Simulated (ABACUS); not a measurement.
# CsAuBr3: band-structure run (part 1 of 3)

- system: CsAuBr3 (I4/mmm, 10 atoms in the cell)
- method: Kohn-Sham DFT of a periodic cell, PBEsol, PseudoDojo NC SR 0.5 PBE standard, no spin polarisation (ABACUS 3.10.1)

The structure derives from an entry of the Crystallography Open Database.

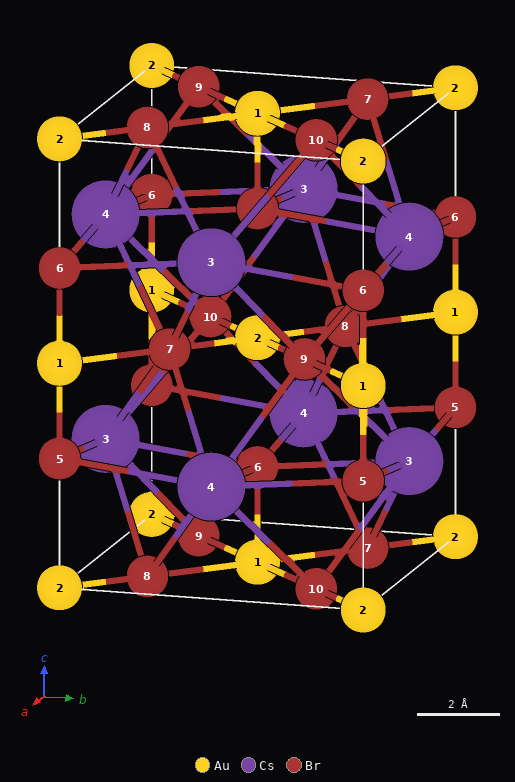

**Figure 1.** The structure (ball-and-stick view of the cell 2 times as large as that of the calculation, set on its symmetry axes, seen slightly off an axis; atoms are numbered from 1 in the order of the input).

**Input**
```python
"""ABACUS run from a structure file: ASE reads it, the script writes STRU, KPT and INPUT."""
import re
import subprocess
import spglib
from ase import Atoms
from ase.io import read
from ase.units import Bohr

atoms = read("CsAuBr3.cif")
cell, frac, numbers = spglib.standardize_cell((atoms.cell[:], atoms.get_scaled_positions(), atoms.numbers), to_primitive=True, symprec=1e-4)
atoms = Atoms(numbers=numbers, cell=cell, scaled_positions=frac, pbc=True)  # the primitive cell
atoms = atoms[(-atoms.numbers).argsort(kind="stable")]  # ABACUS lists atoms element by element
pseudo = {'Au': 'Au.upf', 'Cs': 'Cs.upf', 'Br': 'Br.upf'}
orbital = {}
magmoms = None
kmesh = [4, 4, 4]
params = {
    'suffix': 'CsAuBr3',
    'calculation': 'scf',
    'basis_type': 'pw',
    'pseudo_dir': './',
    'symmetry': 1,
    'dft_functional': 'pbesol',
    'ecutwfc': 76,
    'pseudo_rcut': 7,
    'nspin': 1,
    'nbands': 65,
    'ks_solver': 'dav',
    'smearing_method': 'fd',
    'smearing_sigma': 0.00367493,
    'scf_thr': 1e-08,
    'scf_nmax': 100,
    'mixing_type': 'broyden',
    'mixing_beta': 0.7,
    'cal_force': 1,
    'cal_stress': 1,
    'out_chg': 1,
    'out_pot': 2,
    'out_elf': 1,
}

symbols = atoms.get_chemical_symbols()
elements = list(dict.fromkeys(symbols))
lines = ["ATOMIC_SPECIES"] + [f"{e} {atoms.get_masses()[symbols.index(e)]:.4f} {pseudo[e]}" for e in elements]
if orbital:
    lines += ["", "NUMERICAL_ORBITAL"] + [orbital[e] for e in elements]
lines += ["", "LATTICE_CONSTANT", f"{1 / Bohr:.10f}", "", "LATTICE_VECTORS"]
lines += [" ".join(f"{x:.10f}" for x in v) for v in atoms.cell]
lines += ["", "ATOMIC_POSITIONS", "Direct"]
for e in elements:
    lines += ["", e, "0.0", str(symbols.count(e))]
    for i, p in enumerate(atoms.get_scaled_positions(wrap=False)):
        if symbols[i] == e:
            mag = "" if magmoms is None else " mag " + " ".join(str(x) for x in (magmoms[i] if isinstance(magmoms[i], list) else [magmoms[i]]))
            lines.append(" ".join(f"{x:.10f}" for x in p) + " 1 1 1" + mag)
open("STRU", "w").write("\n".join(lines) + "\n")
open("KPT", "w").write("K_POINTS\n0\nGamma\n%d %d %d 0 0 0\n" % tuple(kmesh))
open("INPUT", "w").write("INPUT_PARAMETERS\n" + "".join(f"{k:<20s}{v}\n" for k, v in params.items()))

done = subprocess.run(['mpirun', '-np', '4', 'abacus'])
if done.returncode:
    raise SystemExit(done.returncode)
log = open("OUT.CsAuBr3/running_scf.log").read()
print("final energy (eV):", re.findall(r"FINAL_ETOT_IS (\S+)", log))
```

**File CsAuBr3.cif**
```
data_CsAuBr3
_cell_length_a 7.75920000
_cell_length_b 7.75920000
_cell_length_c 11.30790000
_cell_angle_alpha 90.00000000
_cell_angle_beta 90.00000000
_cell_angle_gamma 90.00000000
_space_group_name_H-M_alt 'I4/mmm'
_space_group_name_Hall '-I 4 2'
_space_group_IT_number 139
loop_
_space_group_symop_operation_xyz
'x,y,z'
'-x,-y,-z'
'-y,x,z'
'y,-x,-z'
'-x,-y,z'
'x,y,-z'
'y,-x,z'
'-y,x,-z'
'x,-y,-z'
'-x,y,z'
'-y,-x,-z'
'y,x,z'
'-x,y,-z'
'x,-y,z'
'y,x,-z'
'-y,-x,z'
'x+1/2,y+1/2,z+1/2'
'-x+1/2,-y+1/2,-z+1/2'
'-y+1/2,x+1/2,z+1/2'
'y+1/2,-x+1/2,-z+1/2'
'-x+1/2,-y+1/2,z+1/2'
'x+1/2,y+1/2,-z+1/2'
'y+1/2,-x+1/2,z+1/2'
'-y+1/2,x+1/2,-z+1/2'
'x+1/2,-y+1/2,-z+1/2'
'-x+1/2,y+1/2,z+1/2'
'-y+1/2,-x+1/2,-z+1/2'
'y+1/2,x+1/2,z+1/2'
'-x+1/2,y+1/2,-z+1/2'
'x+1/2,-y+1/2,z+1/2'
'y+1/2,x+1/2,-z+1/2'
'-y+1/2,-x+1/2,z+1/2'
loop_
_atom_site_label
_atom_site_type_symbol
_atom_site_symmetry_multiplicity
_atom_site_Wyckoff_symbol
_atom_site_fract_x
_atom_site_fract_y
_atom_site_fract_z
_atom_site_occupancy
Au1 Au 2 b 0.5000000000 0.5000000000 0.0000000000 1
Au2 Au 2 a 0.0000000000 0.0000000000 0.0000000000 1
Cs1 Cs 4 d 0.5000000000 0.0000000000 0.2500000000 1
Br1 Br 4 e 0.0000000000 0.0000000000 0.2878000000 1
Br2 Br 8 h 0.2220000000 0.7780000000 0.0000000000 1
```

**File INPUT**
```
INPUT_PARAMETERS
suffix              CsAuBr3
calculation         scf
basis_type          pw
pseudo_dir          ./
symmetry            1
dft_functional      pbesol
ecutwfc             76
pseudo_rcut         7
nspin               1
nbands              65
ks_solver           dav
smearing_method     fd
smearing_sigma      0.00367493
scf_thr             1e-08
scf_nmax            100
mixing_type         broyden
mixing_beta         0.7
cal_force           1
cal_stress          1
out_chg             1
out_pot             2
out_elf             1
```

**File STRU**
```
ATOMIC_SPECIES
Au 196.9666 Au.upf
Cs 132.9055 Cs.upf
Br 79.9040 Br.upf

LATTICE_CONSTANT
1.8897261258

LATTICE_VECTORS
-3.8796000000 3.8796000000 5.6539500000
3.8796000000 -3.8796000000 5.6539500000
3.8796000000 3.8796000000 -5.6539500000

ATOMIC_POSITIONS
Direct

Au
0.0
2
0.5000000000 0.5000000000 0.0000000000 1 1 1
0.0000000000 -0.0000000000 0.0000000000 1 1 1

Cs
0.0
2
0.2500000000 0.7500000000 0.5000000000 1 1 1
0.7500000000 0.2500000000 0.5000000000 1 1 1

Br
0.0
6
0.2878000000 0.2878000000 -0.0000000000 1 1 1
0.7122000000 0.7122000000 0.0000000000 1 1 1
0.7780000000 0.2220000000 0.0000000000 1 1 1
0.2220000000 0.7780000000 0.0000000000 1 1 1
0.2220000000 0.2220000000 0.4440000000 1 1 1
0.7780000000 0.7780000000 0.5560000000 1 1 1
```

**File KPT**
```
K_POINTS
0
Gamma
4 4 4 0 0 0
```

Launch command:
```bash
OMP_NUM_THREADS=1 python run_abacus.py > log
```

**The program's output**
```
ABACUS v3.10.1

               Atomic-orbital Based Ab-initio Computation at UStc

 ------------------------------------------------------------------------------------

 READING GENERAL INFORMATION
                           global_out_dir = OUT.CsAuBr3/
                           global_in_card = INPUT
                               pseudo_dir = ./
                              orbital_dir =
                                    DSIZE = 4
                                    GSIZE = 1

 READING UNITCELL INFORMATION
                                    ntype = 3
                  lattice constant (Bohr) = 1.88973
              lattice constant (Angstrom) = 1

 READING ATOM TYPE 1
                               atom label = Au
                      L=0, number of zeta = 1
                      L=1, number of zeta = 1
                      L=2, number of zeta = 1
             number of atom for this type = 2

 READING ATOM TYPE 2
                               atom label = Cs
                      L=0, number of zeta = 1
                      L=1, number of zeta = 1
                      L=2, number of zeta = 1
             number of atom for this type = 2

 READING ATOM TYPE 3
                               atom label = Br
                      L=0, number of zeta = 1
                      L=1, number of zeta = 1
                      L=2, number of zeta = 1
             number of atom for this type = 6

                        TOTAL ATOM NUMBER = 10
DIRECT COORDINATES
    atom                   x                   y                   z     mag                  vx                  vy                  vz
taud_Au1            0.5000000000        0.5000000000        0.0000000000  0.0000        0.0000000000        0.0000000000        0.0000000000
taud_Au2            0.0000000000        0.0000000000        0.0000000000  0.0000        0.0000000000        0.0000000000        0.0000000000
taud_Cs1            0.2500000000        0.7500000000        0.5000000000  0.0000        0.0000000000        0.0000000000        0.0000000000
taud_Cs2            0.7500000000        0.2500000000        0.5000000000  0.0000        0.0000000000        0.0000000000        0.0000000000
taud_Br1            0.2878000000        0.2878000000        0.0000000000  0.0000        0.0000000000        0.0000000000        0.0000000000
taud_Br2            0.7122000000        0.7122000000        0.0000000000  0.0000        0.0000000000        0.0000000000        0.0000000000
taud_Br3            0.7780000000        0.2220000000        0.0000000000  0.0000        0.0000000000        0.0000000000        0.0000000000
taud_Br4            0.2220000000        0.7780000000        0.0000000000  0.0000        0.0000000000        0.0000000000        0.0000000000
taud_Br5            0.2220000000        0.2220000000        0.4440000000  0.0000        0.0000000000        0.0000000000        0.0000000000
taud_Br6            0.7780000000        0.7780000000        0.5560000000  0.0000        0.0000000000        0.0000000000        0.0000000000

                          Volume (Bohr^3) = 2297.11
                             Volume (A^3) = 340.397

 Lattice vectors: (Cartesian coordinate: in unit of a_0)
              -3.8796             +3.8796            +5.65395
              +3.8796             -3.8796            +5.65395
              +3.8796             +3.8796            -5.65395
 Reciprocal vectors: (Cartesian coordinate: in unit of 2 pi/a_0)
                   +0           +0.128879          +0.0884337
            +0.128879                  +0          +0.0884337
            +0.128879           +0.128879                  +0
 The esolver type has been set to : ksdft_pw

                PAO radial cut off (Bohr) = 7

 Read in pseudopotential file is Au.upf
                     pseudopotential type = NC
          exchange-correlation functional = PBE
                 nonlocal core correction = 1
                        valence electrons = 19
                                     lmax = 3
                           number of zeta = 4
                     number of projectors = 7
                           L of projector = 0
                           L of projector = 0
                           L of projector = 1
                           L of projector = 1
                           L of projector = 2
                           L of projector = 2
                           L of projector = 3
 XC functional updated to : pbesol
          exchange-correlation functional = PBESOL
                PAO radial cut off (Bohr) = 7

 Read in pseudopotential file is Cs.upf
                     pseudopotential type = NC
          exchange-correlation functional = PBE
                 nonlocal core correction = 1
                        valence electrons = 9
                                     lmax = 3
                           number of zeta = 3
                     number of projectors = 8
                           L of projector = 0
                           L of projector = 0
                           L of projector = 1
                           L of projector = 1
                           L of projector = 2
                           L of projector = 2
                           L of projector = 3
                           L of projector = 3
 XC functional updated to : pbesol
          exchange-correlation functional = PBESOL
                PAO radial cut off (Bohr) = 7

 Read in pseudopotential file is Br.upf
                     pseudopotential type = NC
          exchange-correlation functional = PBE
                 nonlocal core correction = 1
                        valence electrons = 7
                                     lmax = 2
                           number of zeta = 2
                     number of projectors = 6
                           L of projector = 0
                           L of projector = 0
                           L of projector = 1
                           L of projector = 1
                           L of projector = 2
                           L of projector = 2
 XC functional updated to : pbesol
          exchange-correlation functional = PBESOL
     initial pseudo atomic orbital number = 54

 SETUP THE ELECTRONS NUMBER
            electron number of element Au = 19
      total electron number of element Au = 38
            electron number of element Cs = 9
      total electron number of element Cs = 18
            electron number of element Br = 7
      total electron number of element Br = 42
            AUTOSET number of electrons:  = 98
                           occupied bands = 49
                                   NBANDS = 65
                                   NLOCAL = 90

%%%%%%%%%%%%%%%%%%%%%%%%%%%%%%%%%%%%%%%%%%%%%%%%%%%%%%%%%%%%%%%%%%%%%%%%%%%%%%%%%%%%%%%%%%%%%%%%%%%%%%%%%%
 Warning: the number of valence electrons in pseudopotential > 11 for Au: [Xe] 4f14 5d10 6s1
 Warning: the number of valence electrons in pseudopotential > 1 for Cs: [Xe] 6s1
 Pseudopotentials with additional electrons can yield (more) accurate outcomes, but may be less efficient.
 If you're confident that your chosen pseudopotential is appropriate, you can safely ignore this warning.
%%%%%%%%%%%%%%%%%%%%%%%%%%%%%%%%%%%%%%%%%%%%%%%%%%%%%%%%%%%%%%%%%%%%%%%%%%%%%%%%%%%%%%%%%%%%%%%%%%%%%%%%%%

 SETUP THE PLANE WAVE BASIS
 energy cutoff for charge/potential (unit:Ry) = 304
            fft grid for charge/potential = [ 90, 90, 90 ]
                        fft grid division = [ 1, 1, 1 ]
        big fft grid for charge/potential = [ 90, 90, 90 ]
                                     nbxx = 186300
                                     nrxx = 186300

 SETUP PLANE WAVES FOR CHARGE/POTENTIAL
                    number of plane waves = 205659
                         number of sticks = 5371

 PARALLEL PW FOR CHARGE/POTENTIAL
     PROC   COLUMNS(POT)             PW
        1           1342          51414
        2           1343          51415
        3           1343          51415
        4           1343          51415
 --------------- sum -------------------
        4           5371         205659
                            number of |g| = 9687
                                  max |g| = 27.4939
                                  min |g| = 0.0244304

----------- Double Check Mixing Parameters Begin ------------
mixing_type: broyden
mixing_beta: 0.7
mixing_gg0: 1
mixing_gg0_min: 0.1
mixing_ndim: 8
----------- Double Check Mixing Parameters End ------------

 LATTICE VECTORS: (CARTESIAN COORDINATE: IN UNIT OF A0)
              -3.8796             +3.8796            +5.65395
              +3.8796             -3.8796            +5.65395
              +3.8796             +3.8796            -5.65395
                       right hand lattice = 1
                                   NORM_A = 7.87844
                                   NORM_B = 7.87844
                                   NORM_C = 7.87844
                           ALPHA (DEGREE) = 120.999
                           BETA  (DEGREE) = 120.999
                           GAMMA (DEGREE) = 88.2786

 The lattice vectors have been changed (STRU_SIMPLE.cif)

(for optimal symmetric configuration:)
                             BRAVAIS TYPE = 6
                     BRAVAIS LATTICE NAME = 06. Tetrogonal I (body-centered)
                                    ibrav = 6
                                    IBRAV = 6
                                  BRAVAIS = BODY CENTERED TETROGONAL CELL
                       LATTICE CONSTANT A = 7.7592
                                C/A RATIO = 1.45735
Original cell was already a primitive cell.
                        ROTATION MATRICES = 16
              PURE POINT GROUP OPERATIONS = 16
                   SPACE GROUP OPERATIONS = 16
                              POINT GROUP = D_4h
               POINT GROUP IN SPACE GROUP = D_4h
```

Time and hardware: the PBEsol band structure behind this (10 atoms in its input) needed 8.2 min on 4 MPI ranks of Intel Xeon Platinum 8259CL (Skylake/Cascade Lake). The host was shared with other jobs.
